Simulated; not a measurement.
The calculation's input:

```
crystal:
  lattice:
    - [1.474097, -4.79653, 0.0]
    - [1.474097, 4.79653, 0.0]
    - [0.0, 0.0, 10.235223]
  atoms:
    - { symbol: Ti, position: [0.866913, 0.133087, 0.583142] }
    - { symbol: Ti, position: [0.133087, 0.866913, 0.416858] }
    - { symbol: Ti, position: [0.866913, 0.133087, 0.916858] }
    - { symbol: Ti, position: [0.133087, 0.866913, 0.083142] }
    - { symbol: O, position: [0.5, 0.5, 0.5] }
    - { symbol: O, position: [0.5, 0.5, 0.0] }
    - { symbol: O, position: [0.934235, 0.065765, 0.75] }
    - { symbol: O, position: [0.065765, 0.934235, 0.25] }
    - { symbol: O, position: [0.7544, 0.2456, 0.102866] }
    - { symbol: O, position: [0.2456, 0.7544, 0.897134] }
    - { symbol: O, position: [0.2456, 0.7544, 0.602866] }
    - { symbol: O, position: [0.7544, 0.2456, 0.397134] }
hamiltonian:
  xc: pbe
  pseudopotentials: { kind: paw }
kpoints:
  mp_grid: { grid: [9, 9, 3] }
scf:
  occupations: { method: fermi_dirac, width: 0.05 }
basis:
  ecutwfc: "350 eV"
output:
  forces: true
  stress: true
  eigenvalues: true
  write_density: true
  write_potential: true
  elf: true
  volumetric_format: npy
```

Command:

```sh
dft run input.yaml --threads 4 --pin off --max-ram 11264MiB --backend cpu --events-out ev --progress --plain --runs-dir out
```

Below, planes, directions and counts refer to the conventional cell (a = 2.95 Å, b = 9.59 Å, c = 10.24 Å, α = 90.00°, β = 90.00°, γ = 90.00°).

Space group Cmcm; a structure from a database of computed crystals, not necessarily the ambient phase; the program warned that the cutoff is below the recommended one.

Theory: Kohn-Sham DFT of a periodic cell, PBE, built-in PAW.

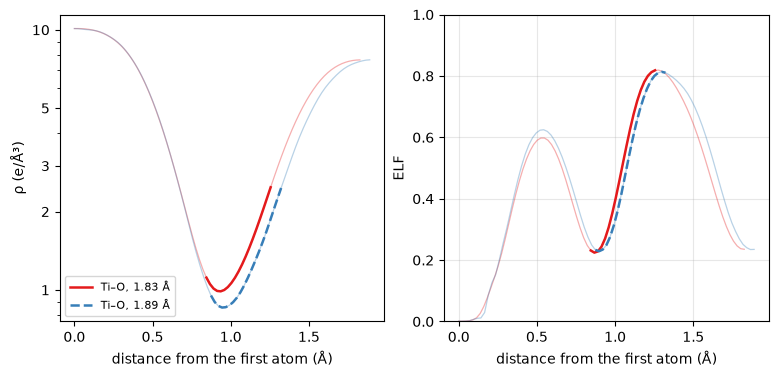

TiO2. Valence electron density and ELF along straight lines between neighbouring atoms. Thin, pale parts lie inside the atomic spheres.

In a PAW calculation such maps are meaningful between the atoms, not at the nuclei.

**What can be read from the curves?**

Ti–O (1.83 Å): ρ at the midpoint is about 0.99 e/Å³; the ELF peaks at about 0.80 in the valence shell of O, 0.5 Å from its nucleus, and is about 0.25 at the midpoint: no localised pair shows between them.
Ti–O (1.89 Å): ρ at the midpoint is about 0.86 e/Å³; the ELF peaks at about 0.80 in the valence shell of O, 0.6 Å from its nucleus, and is about 0.25 at the midpoint: no shared electron pair shows on this line.

Timing: the PBE single point behind this (12 atoms in its input) needed 6.1 s of wall time on 4 threads of Arm Neoverse V2, with a peak memory of 0.63 GiB. The host was shared with other jobs. The program was a development build.
